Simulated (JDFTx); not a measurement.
## Screening calculation of MoS₂

System: MoS₂ (P-3m1, 3 atoms in the cell).
Method: Kohn-Sham DFT of a periodic cell, PBEsol with D3, SG15-PBE-1.2, no spin polarisation (JDFTx 1.7.0 (patched build)).

The structure derives from a Materials Project entry.

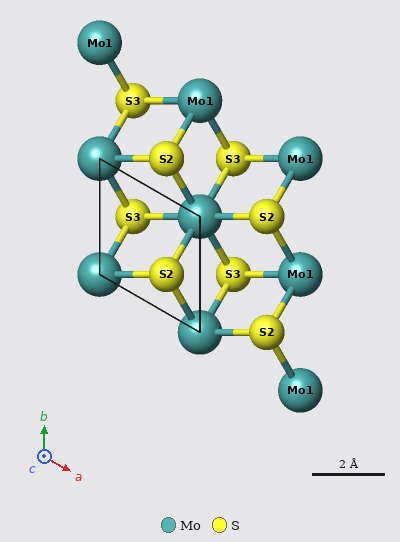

**Figure 1.** The structure (ball-and-stick view of the cell of the calculation, repeated 2 × 2 × 1, along the c axis; atoms are numbered from 1 in the order of the input). Near neighbours in the crystal (not all of them lie inside the picture): Mo has 6 S at 2.42 Å; S has 3 Mo at 2.42 Å.

**Input**
```
lattice \
    3.2274645616    -1.6137322808     0.0000000000 \
    0.0000000000     2.7950663001     0.0000000000 \
    0.0000000000     0.0000000000     6.3124734200
latt-scale 1.889726124626 1.889726124626 1.889726124626
coords-type Lattice
ion Mo     0.0000000000     0.0000000000     0.5000000000 1
ion S      0.6666666667     0.3333333333     0.7446806800 1
ion S      0.3333333333     0.6666666667     0.2553193200 1

ion-species pseudo/Mo.upf
ion-species pseudo/S.upf
elec-cutoff 40 200
elec-ex-corr gga-PBEsol
exchange-regularization None
van-der-waals D3
kpoint-folding 3 3 1
elec-smearing Fermi 0.0018374661
elec-n-bands 29
symmetries none
electronic-SCF nIterations 100 energyDiffThreshold 1e-09
electronic-minimize nIterations 30 energyDiffThreshold 1e-7
lcao-params 5
converge-empty-states yes
forces-output-coords Cartesian
polarizability Total 3 8
polarizability-kdiff 0.0000000000 0.3333333333 0.0000000000

dump-name run.$VAR
dump End Ecomponents EigStats BandEigs Kpoints Forces Stress
```

Run on 1 thread of Arm Neoverse V1, 24 GiB of memory available, shared host.

Command:
```bash
jdftx -c 1 -i MoS2.in -o MoS2.out
```

**What the program printed**
```
*************** JDFTx 1.7.0 (patched build) ***************

Input parsed successfully to the following command list (including defaults):
[... the input with its defaults ...]

---------- Initializing the Grid ----------
R =
[      6.09902     -3.04951            0  ]
[            0      5.28191            0  ]
[            0            0      11.9288  ]
unit cell volume = 384.282
G =
[     1.0302   0.594783         -0  ]
[          0    1.18957          0  ]
[          0         -0   0.526722  ]
Minimum fftbox size, Smin = [  40  40  76  ]
Chosen fftbox size, S = [  40  40  80  ]

---------- Initializing tighter grid for wavefunction operations ----------
R =
[      6.09902     -3.04951            0  ]
[            0      5.28191            0  ]
[            0            0      11.9288  ]
unit cell volume = 384.282
G =
[     1.0302   0.594783         -0  ]
[          0    1.18957          0  ]
[          0         -0   0.526722  ]
Minimum fftbox size, Smin = [  36  36  68  ]
Chosen fftbox size, S = [  36  36  70  ]

---------- Exchange Correlation functional ----------
Initalized PBEsol GGA exchange.
Initalized PBEsol GGA correlation.

---------- Setting up pseudopotentials ----------
Width of ionic core gaussian charges (only for fluid interactions / plotting) set to 0

Reading pseudopotential file 'pseudo/Mo.upf':
  'Mo' pseudopotential, 'PBE' functional
  Generated using ONCVPSP code by D. R. Hamann
  14 valence electrons, 0 orbitals, 6 projectors, 602 radial grid points, with lMax = 2
  Core radius for overlap checks: 2.33 bohrs.

Reading pseudopotential file 'pseudo/S.upf':
  'S' pseudopotential, 'PBE' functional
  Generated using ONCVPSP code by D. R. Hamann
  6 valence electrons, 0 orbitals, 4 projectors, 602 radial grid points, with lMax = 1
  Core radius for overlap checks: 1.63 bohrs.

Initialized 2 species with 3 total atoms.

Folded 1 k-points by 3x3x1 to 9 k-points.

---------- Setting up k-points, bands, fillings ----------
No reducable k-points.
Computing the number of bands and number of electrons
Calculating initial fillings.
nElectrons:  26.000000   nBands: 29   nStates: 9

----- Setting up reduced wavefunction bases (one per k-point) -----
average nbasis = 4628.333 , ideal nbasis = 4643.375

----- Initializing Supercell corresponding to k-point mesh -----
Lattice vector linear combinations in supercell:
[   3   0   0  ]
[   0   3   0  ]
[   0   0   1  ]
Supercell lattice vectors:
[  18.2971  -9.14854  0  ]
[  0  15.8457  0  ]
[  0  0  11.9288  ]

-------- Setting up exchange kernel --------
3D periodic kernel with unmodified G=0.

Initializing DFT-D3 calculator:
	Parameters set for gga-PBEsol functional
	s6:  1.000  s_r6:  1.345
	s8:  0.612  s_r8:  1.000
	Per-atom parameters loaded for:
	Mo:  sqrtQ[a0]:  6.195  Rcov[a0]:  2.343  CN: [ 0.00 1.94 11.06 ]
	 S:  sqrtQ[a0]:  4.041  Rcov[a0]:  1.928  CN: [ 0.00 0.99 1.99 ]

---------- Setting up ewald sum ----------
Optimum gaussian width for ewald sums = 2.415126 bohr.
Real space sum over 1183 unit cells with max indices [  6  6  3  ]
Reciprocal space sum over 2299 terms with max indices [  5  5  9  ]

Computing DFT-D3 correction:
# coordination-number Mo 9.623
# coordination-number S 3.572 3.572
# diagonal-C6 Mo 337.11
# diagonal-C6 S 125.81 125.81
EvdW_6 =   -0.010139
EvdW_8 =   -0.012034

---------- Allocating electronic variables ----------
Initializing wave functions:  (No orbitals for LCAO)  bandwidth-limited random numbers

Computing DFT-D3 correction:
# coordination-number Mo 9.623
# coordination-number S 3.572 3.572
# diagonal-C6 Mo 337.11
# diagonal-C6 S 125.81 125.81
EvdW_6 =   -0.010139
EvdW_8 =   -0.012034

Setting the auxilliary hamiltonian equal to the subspace hamiltonian.

-------- Electronic minimization -----------
Will mix electronic density at each iteration.
	FillingsUpdate:  mu: +0.479081571  nElectrons: 26.000000
	FillingsUpdate:  mu: -1.270094468  nElectrons: 26.000000
SCF: Cycle:  0   F: -61.349848960733951   dF: -1.477e+01   |Residual|: 3.103e+00   |deigs|: 2.431e+00
	FillingsUpdate:  mu: -0.850956828  nElectrons: 26.000000
SCF: Cycle:  1   F: -62.383412075449129   dF: -1.034e+00   |Residual|: 2.737e+00   |deigs|: 7.632e-01
	FillingsUpdate:  mu: +0.415921357  nElectrons: 26.000000
SCF: Cycle:  2   F: -65.682044763177359   dF: -3.299e+00   |Residual|: 3.597e+00   |deigs|: 1.782e+00
	FillingsUpdate:  mu: +0.069105055  nElectrons: 26.000000
SCF: Cycle:  3   F: -84.780019164373186   dF: -1.910e+01   |Residual|: 9.844e-01   |deigs|: 4.935e-01
	FillingsUpdate:  mu: +0.123460253  nElectrons: 26.000000
SCF: Cycle:  4   F: -86.991302078812112   dF: -2.211e+00   |Residual|: 6.305e-01   |deigs|: 8.366e-02
	FillingsUpdate:  mu: +0.486287501  nElectrons: 26.000000
SCF: Cycle:  5   F: -86.865926544105946   dF: +1.254e-01   |Residual|: 7.462e-01   |deigs|: 2.902e-01
	FillingsUpdate:  mu: +0.265901175  nElectrons: 26.000000
SCF: Cycle:  6   F: -84.578490118649512   dF: +2.287e+00   |Residual|: 1.018e+00   |deigs|: 2.334e-01
	FillingsUpdate:  mu: +0.498882388  nElectrons: 26.000000
SCF: Cycle:  7   F: -87.252961173626929   dF: -2.674e+00   |Residual|: 6.250e-01   |deigs|: 2.570e-01
	FillingsUpdate:  mu: +0.349537186  nElectrons: 26.000000
SCF: Cycle:  8   F: -88.768365959293774   dF: -1.515e+00   |Residual|: 2.061e-01   |deigs|: 1.429e-01
	FillingsUpdate:  mu: +0.348960325  nElectrons: 26.000000
SCF: Cycle:  9   F: -88.743678969757582   dF: +2.469e-02   |Residual|: 2.186e-01   |deigs|: 1.215e-03
	FillingsUpdate:  mu: +0.342680598  nElectrons: 26.000000
SCF: Cycle: 10   F: -88.495550909833526   dF: +2.481e-01   |Residual|: 3.017e-01   |deigs|: 1.138e-02
	FillingsUpdate:  mu: +0.367150012  nElectrons: 26.000000
SCF: Cycle: 11   F: -89.008166651867711   dF: -5.126e-01   |Residual|: 1.481e-01   |deigs|: 2.762e-02
	FillingsUpdate:  mu: +0.376390180  nElectrons: 26.000000
SCF: Cycle: 12   F: -89.012019753474704   dF: -3.853e-03   |Residual|: 1.359e-01   |deigs|: 7.503e-03
	FillingsUpdate:  mu: +0.374584471  nElectrons: 26.000000
SCF: Cycle: 13   F: -89.008153142512114   dF: +3.867e-03   |Residual|: 1.230e-01   |deigs|: 7.363e-03
	FillingsUpdate:  mu: +0.377160482  nElectrons: 26.000000
SCF: Cycle: 14   F: -89.015985864780362   dF: -7.833e-03   |Residual|: 8.448e-02   |deigs|: 6.255e-03
	FillingsUpdate:  mu: +0.379920926  nElectrons: 26.000000
SCF: Cycle: 15   F: -89.016811077865455   dF: -8.252e-04   |Residual|: 5.332e-02   |deigs|: 5.516e-03
	FillingsUpdate:  mu: +0.382047535  nElectrons: 26.000000
SCF: Cycle: 16   F: -89.015790687338793   dF: +1.020e-03   |Residual|: 3.348e-02   |deigs|: 7.018e-03
	FillingsUpdate:  mu: +0.379435720  nElectrons: 26.000000
SCF: Cycle: 17   F: -89.018499719670643   dF: -2.709e-03   |Residual|: 8.222e-03   |deigs|: 5.749e-03
	FillingsUpdate:  mu: +0.379568218  nElectrons: 26.000000
SCF: Cycle: 18   F: -89.018502570150204   dF: -2.850e-06   |Residual|: 5.554e-03   |deigs|: 3.609e-04
	FillingsUpdate:  mu: +0.379512095  nElectrons: 26.000000
SCF: Cycle: 19   F: -89.018497034219777   dF: +5.536e-06   |Residual|: 2.069e-03   |deigs|: 1.841e-04
	FillingsUpdate:  mu: +0.379583070  nElectrons: 26.000000
SCF: Cycle: 20   F: -89.018511875455019   dF: -1.484e-05   |Residual|: 4.369e-04   |deigs|: 2.153e-04
	FillingsUpdate:  mu: +0.379621386  nElectrons: 26.000000
SCF: Cycle: 21   F: -89.018512298969441   dF: -4.235e-07   |Residual|: 1.487e-04   |deigs|: 7.791e-05
	FillingsUpdate:  mu: +0.379611639  nElectrons: 26.000000
SCF: Cycle: 22   F: -89.018512345558122   dF: -4.659e-08   |Residual|: 6.620e-05   |deigs|: 1.774e-05
	FillingsUpdate:  mu: +0.379609445  nElectrons: 26.000000
SCF: Cycle: 23   F: -89.018512357831071   dF: -1.227e-08   |Residual|: 3.598e-05   |deigs|: 1.046e-05
	FillingsUpdate:  mu: +0.379608865  nElectrons: 26.000000
SCF: Cycle: 24   F: -89.018512359873057   dF: -2.042e-09   |Residual|: 4.133e-05   |deigs|: 8.678e-06
	FillingsUpdate:  mu: +0.379607295  nElectrons: 26.000000
SCF: Cycle: 25   F: -89.018512360717722   dF: -8.447e-10   |Residual|: 1.332e-05   |deigs|: 9.223e-06
	FillingsUpdate:  mu: +0.379607907  nElectrons: 26.000000
SCF: Cycle: 26   F: -89.018512361018963   dF: -3.012e-10   |Residual|: 5.689e-06   |deigs|: 2.302e-05
SCF: Converged (|Delta E|<1.000000e-09 for 2 iters).

Setting wave functions to eigenvectors of Hamiltonian
Converging empty states (this may take a while):
EmptyStates: None of the convergence criteria satisfied.
|deigs|: 2.325e-04

Computing DFT-D3 correction:
# coordination-number Mo 9.623
# coordination-number S 3.572 3.572
# diagonal-C6 Mo 337.11
# diagonal-C6 S 125.81 125.81
EvdW_6 =   -0.010139
EvdW_8 =   -0.012034

# Stress tensor in Cartesian coordinates [Eh/a0^3]:
[  0.000135269  1.22896e-09 -1.21273e-09  ]
[  1.22896e-09  0.000135272 -3.29862e-10  ]
[ -1.21273e-09 -3.29862e-10  0.000163739  ]

# Ionic positions in lattice coordinates:
ion Mo   0.000000000000000   0.000000000000000   0.500000000000000 1
ion S   0.666666666700000   0.333333333300000   0.744680680000000 1
ion S   0.333333333300000   0.666666666700000   0.255319320000000 1

# Forces in Cartesian coordinates:
force Mo  -0.000000624998946  -0.000000254972985   0.000006922575729 1
force S   0.000000053388264   0.000000116925504  -0.004356543180865 1
force S   0.000000114410685  -0.000000189994723   0.004351062993333 1

# Energy components:
   Eewald =      -57.0820386638417219
       EH =       29.0983296990131031
     Eloc =      -87.3842019763045670
      Enl =        9.7168786197524355
     EvdW =       -0.0221726241479996
      Exc =      -12.2043371559382443
       KE =       28.8590378453860659
-------------------------------------
     Etot =      -89.0185042560809308
       TS =        0.0000081049380343
-------------------------------------
        F =      -89.0185123610189635

IonicMinimize: Iter:   0  F: -89.018512361018963  |grad|_K:  2.052e-03
IonicMinimize: None of the convergence criteria satisfied after 0 iterations.

Dumping 'run.eigStats' ...
	eMin: -1.898678 at state 0 ( [ +0.000000 +0.000000 +0.000000 ] spin 0 )
	HOMO: +0.365900 at state 0 ( [ +0.000000 +0.000000 +0.000000 ] spin 0 )
	mu  : +0.379607
	LUMO: +0.393434 at state 8 ( [ -0.333333 -0.333333 +0.000000 ] spin 0 )
	eMax: +1.014452 at state 5 ( [ +0.333333 -0.333333 +0.000000 ] spin 0 )
	HOMO-LUMO gap: +0.027535
	Optical gap  : +0.086208 at state 3 ( [ +0.333333 +0.000000 +0.000000 ] spin 0 )
Dumping polarizability matrix:
	Setting up reduced basis at Ecut=3: nbasis = 98 for k = [   0.000   0.333   0.000  ]
	Including partial fillings, which differ from 13 full bands at every k by up to 0.999461.
	Computing NonInteracting polarizability in plane-wave basis
	Clearing orthogonal wavefunctions (C) to free memory.
	Applying Coulomb kernel
	Forming Coulomb matrix
	Applying Exchange-Correlation kernel
	Forming Exchange-Correlation matrix
	Computing External and Total polarizability matrices in PW basis
	Dumping 'run.epsInvEigs' ... Done.
	head(epsInv): 0.143735   1/head(epsInv): 6.95727
	Computing transformation matrix from PW to Total polarizability eigen-basis
	Transforming output quantities to Total polarizability eigen-basis
	Dumping 'run.pol_*' ... Done.
WARNING: the last solve of the electrons (or of bands or displaced states from it) ended unconverged.
Done!
```

**Summary**

- outcome: converged
- space group (tolerance 0.01 Å): P-3m1 (164)
- electrons treated: 26
- free energy: −2422.3171 eV
- Fermi energy of the self-consistent step: 10.330 eV
- gap on the k-point mesh: none (metallic)
- pressure: −4.26 GPa
- largest force (length of the vector): 0.224 eV/Å
- wall time: 1.9 min
- peak memory: 0.09 GiB

**Notes**

Settings chosen away from the usual ones: lcao-params set to 5; rho_ratio set to 5 (from 8). The settings depart from the standard set-up of this series, which can bear on the numbers. Notes on the run: WARNING: the last solve of the electrons (or of bands or displaced states from it) ended unconverged. Points of doubt noted for this run: coarse mesh; forces on coarse density grid.
